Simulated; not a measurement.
# LiMgH (triplet): PBE, BLYP, r2SCAN, PBE0 over a scan of the scale of all distances, cc-pVTZ, part 2 of 3

Gaussian basis; cc-pVTZ, all electrons in the functionals. Earlier steps stand in the parts before.

### 19 r2SCAN, 1.000

The input, in.yaml:

```yaml
crystal:
  periodic: [false, false, false]
  atoms:
    - {symbol: Li, position_ang: [0.000000, -0.137297, 2.185636]}
    - {symbol: Mg, position_ang: [0.000000, -0.003501, -0.658559]}
    - {symbol: H, position_ang: [0.000000, 1.029907, 0.829180]}
basis:
  gaussian: {orbitals: cc-pVTZ}
magnetization: {spin_polarized: true, initial_magnetization: 2}
hamiltonian: {xc: {name: r2SCAN}}
```

On the command line:

```sh
$ dft run in.yaml --threads 1 --pin off --events-out ev --progress --plain --max-ram 2393MiB
```

Standard output, cut to the lines that bear on the results:

```text
Functional definition: r2SCAN
  name "r2SCAN"
  cite "Furness, Kaplan, Ning, Perdew & Sun, J. Phys. Chem. Lett. 11, 8208 (2020) doi:10.1021/acs.jpclett.0c02405"
  cite "Furness, Kaplan, Ning, Perdew & Sun, J. Phys. Chem. Lett. 11, 9248 (2020) doi:10.1021/acs.jpclett.0c03077"
  parent r2scan
[...]
462 factors; their error is unknown
[...]
mean field -5662.80146610 eV, -208.1041154946 hartree, gradient 1.0e-5 eV, S^2 2.001848; 5 other end points of the search recorded, 0 dependent functions left out
reference -5662.80149610 eV, -208.1041165970 hartree; 9, 7 occupied and 69, 71 virtual orbitals, 462 factors
Total energy: -5662.80149610 eV, -208.1041165970 hartree
```

It took 11 s on 1 thread of Arm Neoverse V2, shared host.

From the report: ⟨S²⟩ of the determinant 2.002 (pure triplet: 2.00).

### 20 r2SCAN, 1.113

The input, in.yaml:

```yaml
crystal:
  periodic: [false, false, false]
  atoms:
    - {symbol: Li, position_ang: [0.000000, -0.152812, 2.432613]}
    - {symbol: Mg, position_ang: [0.000000, -0.003897, -0.732976]}
    - {symbol: H, position_ang: [0.000000, 1.146286, 0.922878]}
basis:
  gaussian: {orbitals: cc-pVTZ}
magnetization: {spin_polarized: true, initial_magnetization: 2}
hamiltonian: {xc: {name: r2SCAN}}
```

Launched as before.

Standard output, cut to the lines that bear on the results:

```text
Functional definition: r2SCAN
  name "r2SCAN"
  cite "Furness, Kaplan, Ning, Perdew & Sun, J. Phys. Chem. Lett. 11, 8208 (2020) doi:10.1021/acs.jpclett.0c02405"
  cite "Furness, Kaplan, Ning, Perdew & Sun, J. Phys. Chem. Lett. 11, 9248 (2020) doi:10.1021/acs.jpclett.0c03077"
  parent r2scan
[...]
462 factors; their error is unknown
[...]
mean field -5662.64075726 eV, -208.0982095534 hartree, gradient 2.1e-5 eV, S^2 2.003191; 4 other end points of the search recorded, 0 dependent functions left out
reference -5662.64078861 eV, -208.0982107055 hartree; 9, 7 occupied and 69, 71 virtual orbitals, 462 factors
Total energy: -5662.64078861 eV, -208.0982107055 hartree
```

Run time: 14 s. Hardware: 1 thread of Arm Neoverse V2, shared host.

From the report: ⟨S²⟩ of the determinant 2.003 (pure triplet: 2.00).

From 1.000: +15.5 kJ/mol.

### 21 r2SCAN, 1.291

The input, in.yaml:

```yaml
crystal:
  periodic: [false, false, false]
  atoms:
    - {symbol: Li, position_ang: [0.000000, -0.177251, 2.821657]}
    - {symbol: Mg, position_ang: [0.000000, -0.004520, -0.850199]}
    - {symbol: H, position_ang: [0.000000, 1.329609, 1.070472]}
basis:
  gaussian: {orbitals: cc-pVTZ}
magnetization: {spin_polarized: true, initial_magnetization: 2}
hamiltonian: {xc: {name: r2SCAN}}
```

The command is unchanged.

Standard output, cut to the lines that bear on the results:

```text
Functional definition: r2SCAN
  name "r2SCAN"
  cite "Furness, Kaplan, Ning, Perdew & Sun, J. Phys. Chem. Lett. 11, 8208 (2020) doi:10.1021/acs.jpclett.0c02405"
  cite "Furness, Kaplan, Ning, Perdew & Sun, J. Phys. Chem. Lett. 11, 9248 (2020) doi:10.1021/acs.jpclett.0c03077"
  parent r2scan
[...]
462 factors; their error is unknown
[...]
mean field -5662.03834563 eV, -208.0760713344 hartree, gradient 1.7e-5 eV, S^2 2.010157; 6 other end points of the search recorded, 0 dependent functions left out
reference -5662.03837950 eV, -208.0760725791 hartree; 9, 7 occupied and 69, 71 virtual orbitals, 462 factors
Total energy: -5662.03837950 eV, -208.0760725791 hartree
```

Run time: 16 s. Hardware: 1 thread of Arm Neoverse V2, shared host.

From the report: ⟨S²⟩ of the determinant 2.010 (pure triplet: 2.00).

From 1.000: +73.6 kJ/mol.

### 22 r2SCAN, 1.497

The input, in.yaml:

```yaml
crystal:
  periodic: [false, false, false]
  atoms:
    - {symbol: Li, position_ang: [0.000000, -0.205534, 3.271898]}
    - {symbol: Mg, position_ang: [0.000000, -0.005242, -0.985862]}
    - {symbol: H, position_ang: [0.000000, 1.541770, 1.241283]}
basis:
  gaussian: {orbitals: cc-pVTZ}
magnetization: {spin_polarized: true, initial_magnetization: 2}
hamiltonian: {xc: {name: r2SCAN}}
output: {forces: true}
```

The command is unchanged.

Standard output:

```text
Functional definition: r2SCAN
  name "r2SCAN"
  cite "Furness, Kaplan, Ning, Perdew & Sun, J. Phys. Chem. Lett. 11, 8208 (2020) doi:10.1021/acs.jpclett.0c02405"
  cite "Furness, Kaplan, Ning, Perdew & Sun, J. Phys. Chem. Lett. 11, 9248 (2020) doi:10.1021/acs.jpclett.0c03077"
  parent r2scan
  parameter k0 = 0.174
  parameter k1 = 0.065
  parameter a1 = 4.9479
  exchange = r2scan_x(k0 = k0, k1 = k1, a1 = a1)
  correlation = r2scan_c
462 factors; their error is unknown
mean field evaluation 1: about -5659.3637 eV, gradient 1.0e1 eV
mean field evaluation 2: about -5648.8248 eV, gradient 2.1e1 eV
mean field evaluation 4: about -5661.0721 eV, gradient 2.7e0 eV
mean field evaluation 8: about -5661.3298 eV, gradient 8.9e-2 eV
mean field evaluation 16: about -5661.3101 eV, gradient 3.7e-4 eV
mean field evaluation 32: about -5659.6187 eV, gradient 4.6e0 eV
mean field -5661.31014852 eV, -208.0493105844 hartree, gradient 2.5e-5 eV, S^2 2.043038; 7 other end points of the search recorded, 0 dependent functions left out
the calculation of the forces begins
reference -5661.31018513 eV, -208.0493119298 hartree; 9, 7 occupied and 69, 71 virtual orbitals, 462 factors
Total energy: -5661.31018513 eV, -208.0493119298 hartree
Atom 0 at     0.000000    -0.205534     3.271898 Å, force    -0.000000     0.126614    -0.451741 eV/Å
Atom 1 at     0.000000    -0.005242    -0.985862 Å, force     0.000000     0.552631     1.139627 eV/Å
Atom 2 at     0.000000     1.541770     1.241283 Å, force     0.000000    -0.679246    -0.687886 eV/Å
Dipole moment:    -0.000000     0.019950    -0.360671 e Å
```

It took 16 s on 1 thread of Arm Neoverse V2, shared host.

From the report: ⟨S²⟩ of the determinant 2.043 (pure triplet: 2.00).

From 1.000: +143.9 kJ/mol.

### 23 r2SCAN, 1.768

The input, in.yaml:

```yaml
crystal:
  periodic: [false, false, false]
  atoms:
    - {symbol: Li, position_ang: [0.000000, -0.242742, 3.864205]}
    - {symbol: Mg, position_ang: [0.000000, -0.006191, -1.164332]}
    - {symbol: H, position_ang: [0.000000, 1.820875, 1.465991]}
basis:
  gaussian: {orbitals: cc-pVTZ}
magnetization: {spin_polarized: true, initial_magnetization: 2}
hamiltonian: {xc: {name: r2SCAN}}
output: {forces: true}
```

Launched as before.

Standard output:

```text
Functional definition: r2SCAN
  name "r2SCAN"
  cite "Furness, Kaplan, Ning, Perdew & Sun, J. Phys. Chem. Lett. 11, 8208 (2020) doi:10.1021/acs.jpclett.0c02405"
  cite "Furness, Kaplan, Ning, Perdew & Sun, J. Phys. Chem. Lett. 11, 9248 (2020) doi:10.1021/acs.jpclett.0c03077"
  parent r2scan
  parameter k0 = 0.174
  parameter k1 = 0.065
  parameter a1 = 4.9479
  exchange = r2scan_x(k0 = k0, k1 = k1, a1 = a1)
  correlation = r2scan_c
462 factors; their error is unknown
mean field evaluation 1: about -5657.7365 eV, gradient 1.1e1 eV
mean field evaluation 2: about -5637.9877 eV, gradient 1.9e1 eV
mean field evaluation 4: about -5660.5753 eV, gradient 1.4e0 eV
mean field evaluation 8: about -5660.7830 eV, gradient 1.0e-1 eV
mean field evaluation 16: about -5660.7643 eV, gradient 7.2e-4 eV
mean field evaluation 32: about -5660.7441 eV, gradient 6.5e-1 eV
mean field -5660.76429353 eV, -208.0292507836 hartree, gradient 3.2e-5 eV, S^2 2.065276; 4 other end points of the search recorded, 0 dependent functions left out
the calculation of the forces begins
reference -5660.76433057 eV, -208.0292521444 hartree; 9, 7 occupied and 69, 71 virtual orbitals, 462 factors
Total energy: -5660.76433057 eV, -208.0292521444 hartree
Atom 0 at     0.000000    -0.242742     3.864205 Å, force    -0.000000    -0.024643    -0.085117 eV/Å
Atom 1 at     0.000000    -0.006191    -1.164332 Å, force     0.000000     0.277209     0.527565 eV/Å
Atom 2 at     0.000000     1.820875     1.465991 Å, force    -0.000000    -0.252565    -0.442448 eV/Å
Dipole moment:     0.000000     0.005709    -0.510936 e Å
```

It took 8 s on 1 thread of Arm Neoverse V2, shared host.

From the report: ⟨S²⟩ of the determinant 2.065 (pure triplet: 2.00).

From 1.000: +196.6 kJ/mol.

### 24 r2SCAN, 2.018

The input, in.yaml:

```yaml
crystal:
  periodic: [false, false, false]
  atoms:
    - {symbol: Li, position_ang: [0.000000, -0.277066, 4.410614]}
    - {symbol: Mg, position_ang: [0.000000, -0.007066, -1.328971]}
    - {symbol: H, position_ang: [0.000000, 2.078351, 1.673286]}
basis:
  gaussian: {orbitals: cc-pVTZ}
magnetization: {spin_polarized: true, initial_magnetization: 2}
hamiltonian: {xc: {name: r2SCAN}}
output: {forces: true}
```

Launched as before.

Standard output:

```text
Functional definition: r2SCAN
  name "r2SCAN"
  cite "Furness, Kaplan, Ning, Perdew & Sun, J. Phys. Chem. Lett. 11, 8208 (2020) doi:10.1021/acs.jpclett.0c02405"
  cite "Furness, Kaplan, Ning, Perdew & Sun, J. Phys. Chem. Lett. 11, 9248 (2020) doi:10.1021/acs.jpclett.0c03077"
  parent r2scan
  parameter k0 = 0.174
  parameter k1 = 0.065
  parameter a1 = 4.9479
  exchange = r2scan_x(k0 = k0, k1 = k1, a1 = a1)
  correlation = r2scan_c
462 factors; their error is unknown
mean field evaluation 1: about -5656.5187 eV, gradient 1.2e1 eV
mean field evaluation 2: about -5636.6178 eV, gradient 1.9e1 eV
mean field evaluation 4: about -5660.4633 eV, gradient 2.3e0 eV
mean field evaluation 8: about -5660.5983 eV, gradient 6.8e-2 eV
mean field evaluation 16: about -5660.5792 eV, gradient 5.2e-4 eV
mean field evaluation 32: about -5660.5792 eV, gradient 1.1e-5 eV
mean field -5660.57916182 eV, -208.0224473185 hartree, gradient 2.9e-5 eV, S^2 2.030808; 7 other end points of the search recorded, 0 dependent functions left out
the calculation of the forces begins
reference -5660.57919965 eV, -208.0224487087 hartree; 9, 7 occupied and 69, 71 virtual orbitals, 462 factors
Total energy: -5660.57919965 eV, -208.0224487087 hartree
Atom 0 at     0.000000    -0.277066     4.410614 Å, force    -0.000000    -0.029790    -0.006005 eV/Å
Atom 1 at     0.000000    -0.007066    -1.328971 Å, force     0.000000     0.124145     0.224612 eV/Å
Atom 2 at     0.000000     2.078351     1.673286 Å, force     0.000000    -0.094355    -0.218607 eV/Å
Dipole moment:     0.000000    -0.018517    -0.347747 e Å
```

Wall time 12 s (1 thread of Arm Neoverse V2, shared host).

From the report: ⟨S²⟩ of the determinant 2.031 (pure triplet: 2.00).

From 1.000: +214.4 kJ/mol.

### 25 r2SCAN, 2.443

The input, in.yaml:

```yaml
crystal:
  periodic: [false, false, false]
  atoms:
    - {symbol: Li, position_ang: [0.000000, -0.335418, 5.339510]}
    - {symbol: Mg, position_ang: [0.000000, -0.008554, -1.608859]}
    - {symbol: H, position_ang: [0.000000, 2.516062, 2.025688]}
basis:
  gaussian: {orbitals: cc-pVTZ}
magnetization: {spin_polarized: true, initial_magnetization: 2}
hamiltonian: {xc: {name: r2SCAN}}
```

Launched as before.

Standard output, cut to the lines that bear on the results:

```text
Functional definition: r2SCAN
  name "r2SCAN"
  cite "Furness, Kaplan, Ning, Perdew & Sun, J. Phys. Chem. Lett. 11, 8208 (2020) doi:10.1021/acs.jpclett.0c02405"
  cite "Furness, Kaplan, Ning, Perdew & Sun, J. Phys. Chem. Lett. 11, 9248 (2020) doi:10.1021/acs.jpclett.0c03077"
  parent r2scan
[...]
462 factors; their error is unknown
[...]
mean field -5660.49162194 eV, -208.0192302873 hartree, gradient 1.6e-5 eV, S^2 2.003158; 6 other end points of the search recorded, 0 dependent functions left out
reference -5660.49166328 eV, -208.0192318065 hartree; 9, 7 occupied and 69, 71 virtual orbitals, 462 factors
Total energy: -5660.49166328 eV, -208.0192318065 hartree
```

It took 10 s on 1 thread of Arm Neoverse V2, shared host.

From the report: ⟨S²⟩ of the determinant 2.003 (pure triplet: 2.00).

From 1.000: +222.9 kJ/mol.

### 26 PBE0, 0.868

The input, in.yaml:

```yaml
crystal:
  periodic: [false, false, false]
  atoms:
    - {symbol: Li, position_ang: [0.000000, -0.119174, 1.897132]}
    - {symbol: Mg, position_ang: [0.000000, -0.003039, -0.571629]}
    - {symbol: H, position_ang: [0.000000, 0.893959, 0.719729]}
basis:
  gaussian: {orbitals: cc-pVTZ}
magnetization: {spin_polarized: true, initial_magnetization: 2}
hamiltonian: {xc: {name: PBE0}}
output: {orbitals: {seedname: orbitals}}
```

The command is unchanged.

Standard output, cut to the lines that bear on the results:

```text
Functional definition: PBE0
  name "PBE0"
  cite "Adamo & Barone, J. Chem. Phys. 110, 6158 (1999) doi:10.1063/1.478522"
  cite "Perdew, Burke & Ernzerhof, Phys. Rev. Lett. 77, 3865 (1996) doi:10.1103/PhysRevLett.77.3865"
  parent pbe
[...]
476 factors; their error is unknown
[...]
mean field -5659.80089511 eV, -207.9938465445 hartree, gradient 1.1e-5 eV, S^2 2.000752; 6 other end points of the search recorded, 0 dependent functions left out
reference -5659.80093041 eV, -207.9938478416 hartree; 9, 7 occupied and 69, 71 virtual orbitals, 476 factors
Total energy: -5659.80093041 eV, -207.9938478416 hartree
```

It took 4.8 s on 1 thread of Arm Neoverse V2, shared host.

From the report: ⟨S²⟩ of the determinant 2.001 (pure triplet: 2.00).

### 27 PBE0, 1.000

The input, in.yaml:

```yaml
crystal:
  periodic: [false, false, false]
  atoms:
    - {symbol: Li, position_ang: [0.000000, -0.137297, 2.185636]}
    - {symbol: Mg, position_ang: [0.000000, -0.003501, -0.658559]}
    - {symbol: H, position_ang: [0.000000, 1.029907, 0.829180]}
basis:
  gaussian: {orbitals: cc-pVTZ}
magnetization: {spin_polarized: true, initial_magnetization: 2}
hamiltonian: {xc: {name: PBE0}}
output: {orbitals: {seedname: orbitals}}
```

Launched as before.

Standard output, cut to the lines that bear on the results:

```text
Functional definition: PBE0
  name "PBE0"
  cite "Adamo & Barone, J. Chem. Phys. 110, 6158 (1999) doi:10.1063/1.478522"
  cite "Perdew, Burke & Ernzerhof, Phys. Rev. Lett. 77, 3865 (1996) doi:10.1103/PhysRevLett.77.3865"
  parent pbe
[...]
476 factors; their error is unknown
[...]
mean field -5660.21808566 eV, -208.0091780144 hartree, gradient 1.8e-5 eV, S^2 2.001315; 6 other end points of the search recorded, 0 dependent functions left out
reference -5660.21812162 eV, -208.0091793360 hartree; 9, 7 occupied and 69, 71 virtual orbitals, 476 factors
Total energy: -5660.21812162 eV, -208.0091793360 hartree
```

Run time: 4.5 s. Hardware: 1 thread of Arm Neoverse V2, shared host.

From the report: ⟨S²⟩ of the determinant 2.001 (pure triplet: 2.00).

The fields below are evaluated on a grid from the run's orbitals.

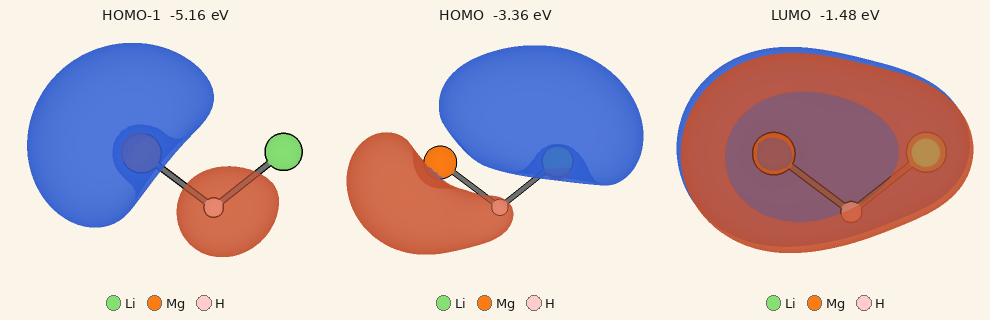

Frontier orbitals at PBE0/cc-pVTZ (alpha spin); each surface holds 70 % of the orbital's density, blue and red mark the sign. The LUMO is diffuse and is cut off by the edge of the grid.

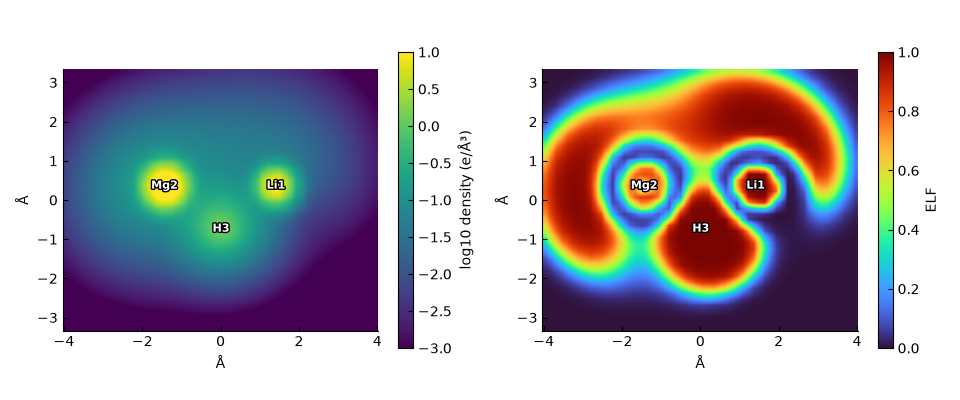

Density (left) and ELF (right) in a plane through or near 3 of the atoms.

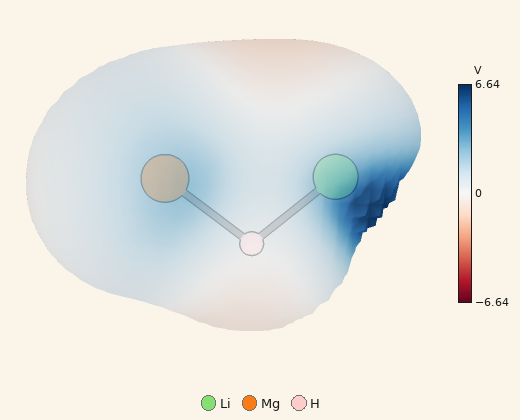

Electrostatic potential on the surface of density 0.002 e/bohr³; red is low, blue high. It runs from -0.83 to 6.64 V.

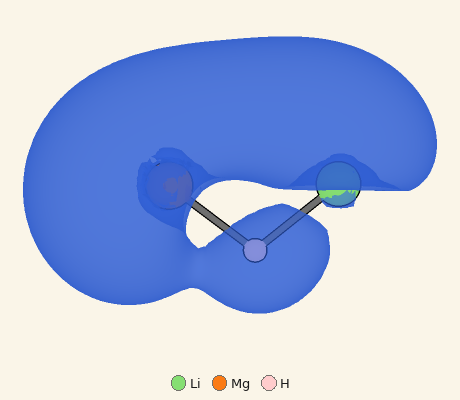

Spin density at ±0.01 e/Å³ (alpha excess blue, beta excess red).

### 28 PBE0, 1.113

The input, in.yaml:

```yaml
crystal:
  periodic: [false, false, false]
  atoms:
    - {symbol: Li, position_ang: [0.000000, -0.152812, 2.432613]}
    - {symbol: Mg, position_ang: [0.000000, -0.003897, -0.732976]}
    - {symbol: H, position_ang: [0.000000, 1.146286, 0.922878]}
basis:
  gaussian: {orbitals: cc-pVTZ}
magnetization: {spin_polarized: true, initial_magnetization: 2}
hamiltonian: {xc: {name: PBE0}}
output: {orbitals: {seedname: orbitals}}
```

The command is unchanged.

Standard output, cut to the lines that bear on the results:

```text
Functional definition: PBE0
  name "PBE0"
  cite "Adamo & Barone, J. Chem. Phys. 110, 6158 (1999) doi:10.1063/1.478522"
  cite "Perdew, Burke & Ernzerhof, Phys. Rev. Lett. 77, 3865 (1996) doi:10.1103/PhysRevLett.77.3865"
  parent pbe
[...]
476 factors; their error is unknown
[...]
mean field -5660.04793000 eV, -208.0029249091 hartree, gradient 3.2e-5 eV, S^2 2.002442; 6 other end points of the search recorded, 0 dependent functions left out
reference -5660.04796659 eV, -208.0029262538 hartree; 9, 7 occupied and 69, 71 virtual orbitals, 476 factors
Total energy: -5660.04796659 eV, -208.0029262538 hartree
```

It took 6.5 s on 1 thread of Arm Neoverse V2, shared host.

From the report: ⟨S²⟩ of the determinant 2.002 (pure triplet: 2.00).

From 1.000: +16.4 kJ/mol.

### 29 PBE0, 1.291

The input, in.yaml:

```yaml
crystal:
  periodic: [false, false, false]
  atoms:
    - {symbol: Li, position_ang: [0.000000, -0.177251, 2.821657]}
    - {symbol: Mg, position_ang: [0.000000, -0.004520, -0.850199]}
    - {symbol: H, position_ang: [0.000000, 1.329609, 1.070472]}
basis:
  gaussian: {orbitals: cc-pVTZ}
magnetization: {spin_polarized: true, initial_magnetization: 2}
hamiltonian: {xc: {name: PBE0}}
output: {orbitals: {seedname: orbitals}}
```

Same command.

Standard output, cut to the lines that bear on the results:

```text
Functional definition: PBE0
  name "PBE0"
  cite "Adamo & Barone, J. Chem. Phys. 110, 6158 (1999) doi:10.1063/1.478522"
  cite "Perdew, Burke & Ernzerhof, Phys. Rev. Lett. 77, 3865 (1996) doi:10.1103/PhysRevLett.77.3865"
  parent pbe
[...]
476 factors; their error is unknown
[...]
mean field -5659.43756286 eV, -207.9804943305 hartree, gradient 2.6e-5 eV, S^2 2.008312; 7 other end points of the search recorded, 0 dependent functions left out
reference -5659.43760001 eV, -207.9804956960 hartree; 9, 7 occupied and 69, 71 virtual orbitals, 476 factors
Total energy: -5659.43760001 eV, -207.9804956960 hartree
```

Run time: 6.5 s. Hardware: 1 thread of Arm Neoverse V2, shared host.

From the report: ⟨S²⟩ of the determinant 2.008 (pure triplet: 2.00).

From 1.000: +75.3 kJ/mol.

The fields below are evaluated on a grid from the run's orbitals.

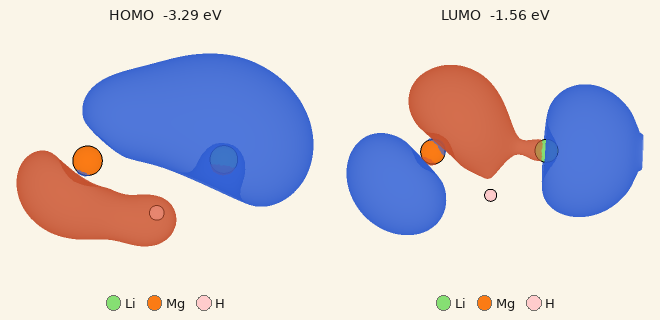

Frontier orbitals at PBE0/cc-pVTZ (alpha spin); each surface holds 70 % of the orbital's density, blue and red mark the sign. The LUMO is diffuse and is cut off by the edge of the grid.

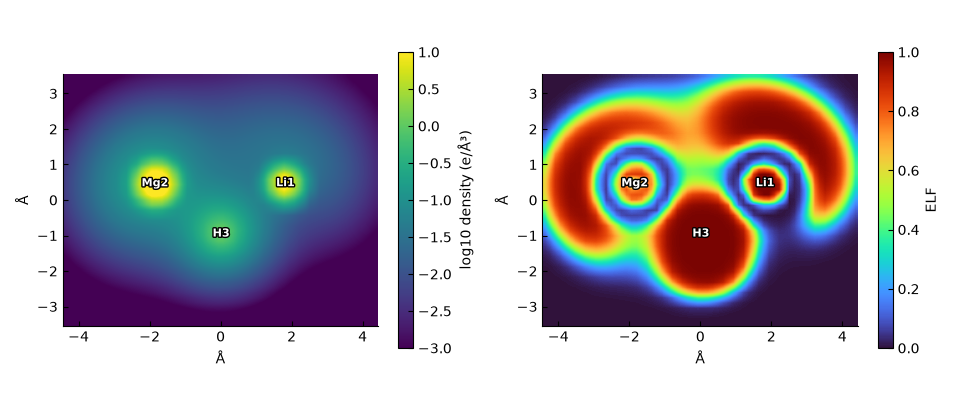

Density (left) and ELF (right) in a plane through or near 3 of the atoms.

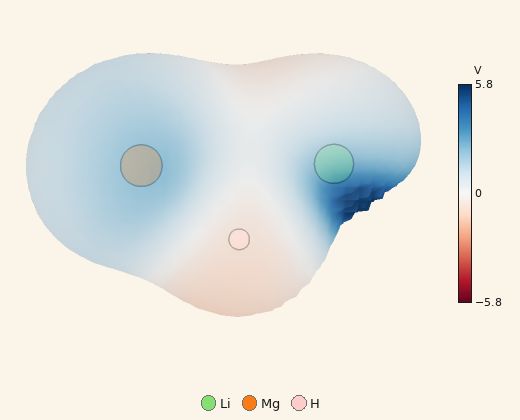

Electrostatic potential on the surface of density 0.002 e/bohr³; red is low, blue high. It runs from -0.99 to 5.80 V.

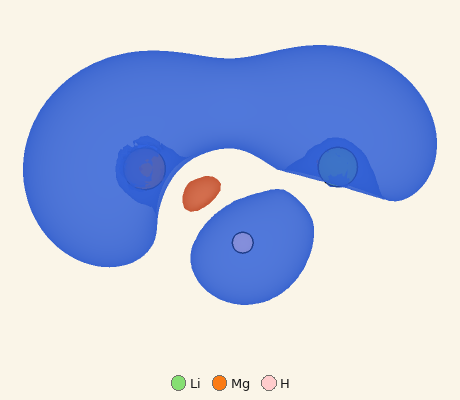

Spin density at ±0.01 e/Å³ (alpha excess blue, beta excess red).

### 30 PBE0, 1.497

The input, in.yaml:

```yaml
crystal:
  periodic: [false, false, false]
  atoms:
    - {symbol: Li, position_ang: [0.000000, -0.205534, 3.271898]}
    - {symbol: Mg, position_ang: [0.000000, -0.005242, -0.985862]}
    - {symbol: H, position_ang: [0.000000, 1.541770, 1.241283]}
basis:
  gaussian: {orbitals: cc-pVTZ}
magnetization: {spin_polarized: true, initial_magnetization: 2}
hamiltonian: {xc: {name: PBE0}}
output: {forces: true, orbitals: {seedname: orbitals}}
```

Launched as before.

Standard output, cut to the lines that bear on the results:

```text
Functional definition: PBE0
  name "PBE0"
  cite "Adamo & Barone, J. Chem. Phys. 110, 6158 (1999) doi:10.1063/1.478522"
  cite "Perdew, Burke & Ernzerhof, Phys. Rev. Lett. 77, 3865 (1996) doi:10.1103/PhysRevLett.77.3865"
  parent pbe
[...]
476 factors; their error is unknown
[...]
mean field -5658.72410462 eV, -207.9542752237 hartree, gradient 4.9e-5 eV, S^2 2.035247; 8 other end points of the search recorded, 0 dependent functions left out
[...]
reference -5658.72414124 eV, -207.9542765697 hartree; 9, 7 occupied and 69, 71 virtual orbitals, 476 factors
Total energy: -5658.72414124 eV, -207.9542765697 hartree
Atom 0 at     0.000000    -0.205534     3.271898 Å, force    -0.000000     0.088422    -0.360552 eV/Å
Atom 1 at     0.000000    -0.005242    -0.985862 Å, force     0.000000     0.565589     1.105419 eV/Å
Atom 2 at     0.000000     1.541770     1.241283 Å, force     0.000000    -0.654011    -0.744867 eV/Å
Dipole moment:    -0.000000     0.056486    -0.564962 e Å
```

It took 7.5 s on 1 thread of Arm Neoverse V2, shared host.

From the report: ⟨S²⟩ of the determinant 2.035 (pure triplet: 2.00).

From 1.000: +144.1 kJ/mol.

[end of part 2 of 3]
